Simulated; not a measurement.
**BP+ (quartet): correlated methods under varied settings at distance B1–P2 = 1.846 Å**

What do other methods and options give for BP+ (quartet) at this geometry, and how long do they take?

Program: an electronic-structure code, Gaussian basis. Level of theory: the settings change from run to run. These are calculated values, not measurements.

15 further runs of the same task are left out: 9 that didn't finish, 6 set aside as unsound or not needed. Runs told in other sessions of the task aren't counted.

### 1 The geometry

The geometry derives from a PBE0/def2-TZVP stationary point (not a proven minimum). One bond is set to the value named and the two fragments are kept rigid.

2 atoms, charge 1, spin multiplicity 4.

Atoms are counted from 1 here; the program's logs count them from 0.

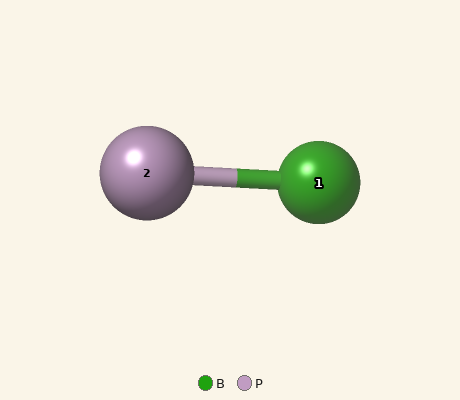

The structure; boron green, phosphorus pink; atoms are numbered from 1 in the order of the file.

### 2 MP2 on UHF/aug-cc-pVDZ

Input file in.yaml:

```yaml
crystal:
  periodic: [false, false, false]
  atoms:
    - {symbol: B, position_ang: [0.000000, 0.000000, 0.000000]}
    - {symbol: P, position_ang: [0.000000, 0.000000, 1.846300]}
basis:
  gaussian: {orbitals: aug-cc-pVDZ}
total_charge: 1
magnetization: {spin_polarized: true, initial_magnetization: 3}
correlation: {method: mp2, electrons: valence}
```

Command:

```
$ dft run in.yaml --threads 1 --pin off --events-out ev --progress --plain --max-ram 2393MiB
```

The program printed:

```text
Functional definition: HF
  name "HF"
  cite "Fock, Z. Phys. 61, 126 (1930) doi:10.1007/BF01340294"
  parent pbe
  exchange = exact_x
  correlation = 0
510 factors; integrals over basis functions are off by at most 9.5e-4 eV
mean field evaluation 1: about -9931.3746 eV, gradient 7.3e0 eV
mean field evaluation 2: about -9931.3947 eV, gradient 7.3e0 eV
mean field evaluation 4: about -9932.2348 eV, gradient 2.0e0 eV
mean field evaluation 8: about -9932.4004 eV, gradient 2.0e-1 eV
mean field evaluation 16: about -9932.4021 eV, gradient 2.2e-6 eV
mean field -9932.40209292 eV, -365.0090444910 hartree, gradient 2.2e-6 eV, S^2 3.762753; 0 other end points of the search recorded, 0 dependent functions left out
6 core orbitals not correlated: weight in the atoms' cores, before any rotation towards them, 1.000 or more for the frozen orbitals, at most 0.000 for the correlated occupied ones
reference -9932.40209292 eV, -365.0090444910 hartree; 5, 2 occupied and 39, 42 virtual orbitals, 510 factors
second order -2.94423933 eV of doubles, -0.00000000 eV of singles
Total energy: -9935.34633226 eV, -365.1172432909 hartree
```

Run time: 0.42 s. Hardware: 1 thread of Intel Xeon at 2.80GHz, shared host.

From the report: ⟨S²⟩ of the determinant 3.763 (pure quartet: 3.75).

### 3 NEVPT2(3,7)/cc-pVDZ

Input file in.yaml:

```yaml
crystal:
  periodic: [false, false, false]
  atoms:
    - {symbol: B, position_ang: [0.000000, 0.000000, 0.000000]}
    - {symbol: P, position_ang: [0.000000, 0.000000, 1.846300]}
basis:
  gaussian: {orbitals: cc-pVDZ}
total_charge: 1
magnetization: {spin_polarized: false, initial_magnetization: 3}
correlation: {method: sc_nevpt2, electrons: outside_noble_gas, active_space: {window: {electrons: 3, orbitals: 7}}}
```

The command is unchanged.

The program printed:

```text
Functional definition: HF
  name "HF"
  cite "Fock, Z. Phys. 61, 126 (1930) doi:10.1007/BF01340294"
  parent pbe
  exchange = exact_x
  correlation = 0
325 factors; integrals over basis functions are off by at most 1.0e-3 eV
mean field evaluation 1: about -9931.2688 eV, gradient 5.6e0 eV
mean field evaluation 2: about -9931.4569 eV, gradient 6.0e0 eV
mean field evaluation 4: about -9932.1166 eV, gradient 1.8e0 eV
mean field evaluation 8: about -9932.2048 eV, gradient 3.5e-1 eV
mean field evaluation 16: about -9932.2074 eV, gradient 4.4e-6 eV
mean field -9932.20735941 eV, -365.0018881663 hartree, gradient 4.4e-6 eV, S^2 3.750000; 0 other end points of the search recorded, 0 dependent functions left out
reference -9932.20735941 eV, -365.0018881663 hartree; 11, 8 occupied and 21, 24 virtual orbitals, 325 factors
state -9932.53537554 eV, -365.0139425367 hartree
state -9932.53537554 eV, -365.0139425367 hartree; corrected -9935.36512996 eV, -365.1179340936 hartree
Total energy: -9935.36512996 eV, -365.1179340936 hartree
```

It took 1.5 s on 1 thread of Intel Xeon at 2.80GHz, shared host.

From the report: 20 determinants; active occupations 0.99, 0.98, 0.98, 0.02, 0.02, 0.01, 0.00.

### 4 CCSD/cc-pVDZ

Edit in.yaml of step 3 so:

```diff
@@ -9,2 +9,4 @@
 magnetization: {spin_polarized: false, initial_magnetization: 3}
-correlation: {method: sc_nevpt2, electrons: outside_noble_gas, active_space: {window: {electrons: 3, orbitals: 7}}}
+hamiltonian: {xc: {name: B3LYP}}
+correlation: {method: ccsd, electrons: all}
+accuracy: high
```

The command is unchanged.

The program printed:

```text
Functional definition: B3LYP
  name "B3LYP"
  cite "Stephens, Devlin, Chabalowski & Frisch, J. Phys. Chem. 98, 11623 (1994) doi:10.1021/j100096a001"
  cite "Becke, Phys. Rev. A 38, 3098 (1988) doi:10.1103/PhysRevA.38.3098"
  cite "Lee, Yang & Parr, Phys. Rev. B 37, 785 (1988) doi:10.1103/PhysRevB.37.785"
  cite "Vosko, Wilk & Nusair, Can. J. Phys. 58, 1200 (1980) doi:10.1139/p80-159"
  parameter a0 = 0.2
  parameter ax = 0.72
  parameter ac = 0.81
  exchange = (1 - a0 - ax)*slater_x + ax*b88_x + a0*exact_x
  correlation = (1 - ac)*vwn_rpa_c + ac*lyp_c
617 factors; integrals over basis functions are off by at most 3.2e-9 eV
mean field evaluation 1: about -9951.1155 eV, gradient 1.0e1 eV
mean field evaluation 2: about -9951.1925 eV, gradient 9.8e0 eV
mean field evaluation 4: about -9951.7175 eV, gradient 6.8e-1 eV
mean field evaluation 8: about -9951.7224 eV, gradient 1.4e-2 eV
mean field evaluation 16: about -9951.7225 eV, gradient 3.5e-7 eV
mean field -9951.72245107 eV, -365.7190545571 hartree, gradient 2.6e-8 eV, S^2 3.750000; 0 other end points of the search recorded, 0 dependent functions left out
mean field evaluation 32: about -9932.3144 eV, gradient 3.2e-4 eV
reference -9931.92211330 eV, -364.9914055652 hartree; 11, 8 occupied and 21, 24 virtual orbitals, 617 factors
second order -3.48000450 eV of doubles, -0.25539669 eV of singles
cycle   1  -4.08036664 eV  change   -3.5e-1 eV  update   6.9e-2
cycle   2  -4.23657137 eV  change   -1.6e-1 eV  update   2.5e-2
cycle   3  -4.28729736 eV  change   -5.1e-2 eV  update   1.5e-2
cycle   4  -4.29384703 eV  change   -6.5e-3 eV  update   6.8e-3
cycle   5  -4.29548029 eV  change   -1.6e-3 eV  update   3.0e-3
cycle   6  -4.29612728 eV  change   -6.5e-4 eV  update   1.3e-3
cycle   7  -4.29645645 eV  change   -3.3e-4 eV  update   5.4e-4
cycle   8  -4.29660353 eV  change   -1.5e-4 eV  update   1.7e-4
cycle   9  -4.29656705 eV  change    3.6e-5 eV  update   4.9e-5
cycle  10  -4.29658950 eV  change   -2.2e-5 eV  update   1.6e-5
cycle  11  -4.29659038 eV  change   -8.8e-7 eV  update   5.6e-6
cycle  12  -4.29659160 eV  change   -1.2e-6 eV  update   1.9e-6
cycle  13  -4.29659082 eV  change    7.8e-7 eV  update   5.6e-7
cycle  14  -4.29659087 eV  change   -4.9e-8 eV  update   2.3e-7
cycle  15  -4.29659085 eV  change    2.0e-8 eV  update   8.5e-8
cycle  16  -4.29659087 eV  change   -2.1e-8 eV  update   4.4e-8
cycle  17  -4.29659086 eV  change    6.5e-9 eV  update   2.0e-8
cycle  18  -4.29659078 eV  change    7.9e-8 eV  update   8.5e-8
cycle  19  -4.29659078 eV  change    5.0e-9 eV  update   3.4e-8
cycle  20  -4.29659078 eV  change   6.3e-10 eV  update   1.3e-8
cycle  21  -4.29659078 eV  change  -2.9e-10 eV  update   5.5e-9
cycle  22  -4.29659078 eV  change   6.4e-10 eV  update   1.9e-9
Total energy: -9936.21870408 eV, -365.1493023640 hartree
```

Run time: 2.4 s. Hardware: 1 thread of Intel Xeon at 2.80GHz, shared host.

From the report: correlation -4.2966 eV; T1 0.011; largest double amplitude 0.06. The orbitals are Kohn-Sham ones, so correlation energy and T1 don't compare with those on Hartree-Fock orbitals.

### 5 HF (UHF)/def2-SVPD

Input file in.yaml:

```yaml
crystal:
  periodic: [false, false, false]
  atoms:
    - {symbol: B, position_ang: [0.000000, 0.000000, 0.000000]}
    - {symbol: P, position_ang: [0.000000, 0.000000, 1.846300]}
basis:
  gaussian: {orbitals: def2-SVPD}
total_charge: 1
magnetization: {spin_polarized: true, initial_magnetization: 3}
hamiltonian: {xc: hf}
scf: {lower_state_search: off}
output: {orbitals: {seedname: orbitals}}
```

Launched as before.

The program printed:

```text
Functional definition: HF
  name "HF"
  cite "Fock, Z. Phys. 61, 126 (1930) doi:10.1007/BF01340294"
  parent pbe
  exchange = exact_x
  correlation = 0
these checks for a lower state are left out or cut short: stability, starts, cluster_reference, orbital_swaps, neighbouring_geometries, increment
416 factors; integrals over basis functions are off by at most 1.0e-3 eV
mean field evaluation 1: about -9927.7112 eV, gradient 7.0e0 eV
mean field evaluation 2: about -9927.7311 eV, gradient 7.0e0 eV
mean field evaluation 4: about -9928.5624 eV, gradient 2.1e0 eV
mean field evaluation 8: about -9928.7283 eV, gradient 4.7e-1 eV
mean field evaluation 16: about -9928.7390 eV, gradient 1.5e-6 eV
mean field -9928.73900271 eV, -364.8744284085 hartree, gradient 1.5e-6 eV, S^2 3.762983; 0 other end points of the search recorded, 0 dependent functions left out
reference -9928.73900271 eV, -364.8744284085 hartree; 11, 8 occupied and 33, 36 virtual orbitals, 416 factors
Total energy: -9928.73900271 eV, -364.8744284085 hartree
Checks for a lower state left out: stability, starts, cluster_reference, orbital_swaps, neighbouring_geometries, increment
```

It took 0.21 s on 1 thread of Intel Xeon at 2.80GHz, shared host.

From the report: ⟨S²⟩ of the determinant 3.763 (pure quartet: 3.75).

### 6 CCSDT on UHF/cc-pVDZ

Input file in.yaml:

```yaml
crystal:
  periodic: [false, false, false]
  atoms:
    - {symbol: B, position_ang: [0.000000, 0.000000, 0.000000]}
    - {symbol: P, position_ang: [0.000000, 0.000000, 1.846300]}
basis:
  gaussian: {orbitals: cc-pVDZ}
total_charge: 1
magnetization: {spin_polarized: true, initial_magnetization: 3}
correlation: {method: ccsdt, electrons: valence, diis_vectors: 12}
scf: {omitted_lower_state_checks: [cluster_reference]}
```

The command is unchanged.

The program printed:

```text
Functional definition: HF
  name "HF"
  cite "Fock, Z. Phys. 61, 126 (1930) doi:10.1007/BF01340294"
  parent pbe
  exchange = exact_x
  correlation = 0
these checks for a lower state are left out or cut short: cluster_reference
572 factors; integrals over basis functions are off by at most 1.2e-7 eV
mean field evaluation 1: about -9931.1689 eV, gradient 6.9e0 eV
mean field evaluation 2: about -9931.3614 eV, gradient 7.0e0 eV
mean field evaluation 4: about -9932.1468 eV, gradient 2.0e0 eV
mean field evaluation 8: about -9932.3128 eV, gradient 1.9e-1 eV
mean field evaluation 16: about -9932.3144 eV, gradient 6.3e-6 eV
mean field -9932.31438344 eV, -365.0058212268 hartree, gradient 6.3e-6 eV, S^2 3.761585; 0 other end points of the search recorded, 0 dependent functions left out
6 core orbitals not correlated: weight in the atoms' cores, before any rotation towards them, 1.000 or more for the frozen orbitals, at most 0.000 for the correlated occupied ones
reference -9932.31438344 eV, -365.0058212268 hartree; 5, 2 occupied and 21, 24 virtual orbitals, 572 factors
second order -2.89013519 eV of doubles, -0.00000000 eV of singles
cycle   1  -3.41286291 eV  change   -5.2e-1 eV  update   8.5e-2
cycle   2  -3.75095160 eV  change   -3.4e-1 eV  update   4.5e-2
cycle   3  -3.91184802 eV  change   -1.6e-1 eV  update   3.1e-2
cycle   4  -3.92027666 eV  change   -8.4e-3 eV  update   1.4e-2
cycle   5  -3.92972028 eV  change   -9.4e-3 eV  update   7.2e-3
cycle   6  -3.93736140 eV  change   -7.6e-3 eV  update   3.9e-3
cycle   7  -3.93584418 eV  change    1.5e-3 eV  update   1.8e-3
cycle   8  -3.93877479 eV  change   -2.9e-3 eV  update   8.5e-4
cycle   9  -3.93870964 eV  change    6.5e-5 eV  update   2.5e-4
cycle  10  -3.93844163 eV  change    2.7e-4 eV  update   9.8e-5
cycle  11  -3.93846028 eV  change   -1.9e-5 eV  update   4.5e-5
cycle  12  -3.93853929 eV  change   -7.9e-5 eV  update   1.8e-5
cycle  13  -3.93852662 eV  change    1.3e-5 eV  update   7.5e-6
cycle  14  -3.93851530 eV  change    1.1e-5 eV  update   3.0e-6
cycle  15  -3.93851628 eV  change   -9.8e-7 eV  update   1.3e-6
cycle  16  -3.93851737 eV  change   -1.1e-6 eV  update   6.0e-7
cycle  17  -3.93851793 eV  change   -5.6e-7 eV  update   2.3e-7
Total energy: -9936.25290136 eV, -365.1505590910 hartree
Checks for a lower state left out: cluster_reference
```

Wall time 1.6 s (1 thread of Intel Xeon at 2.80GHz, shared host).

From the report: ⟨S²⟩ of the determinant 3.762 (pure quartet: 3.75); correlation -3.9385 eV; T1 0.039; largest double amplitude 0.08.

(Part 1 of 2 ends here.)
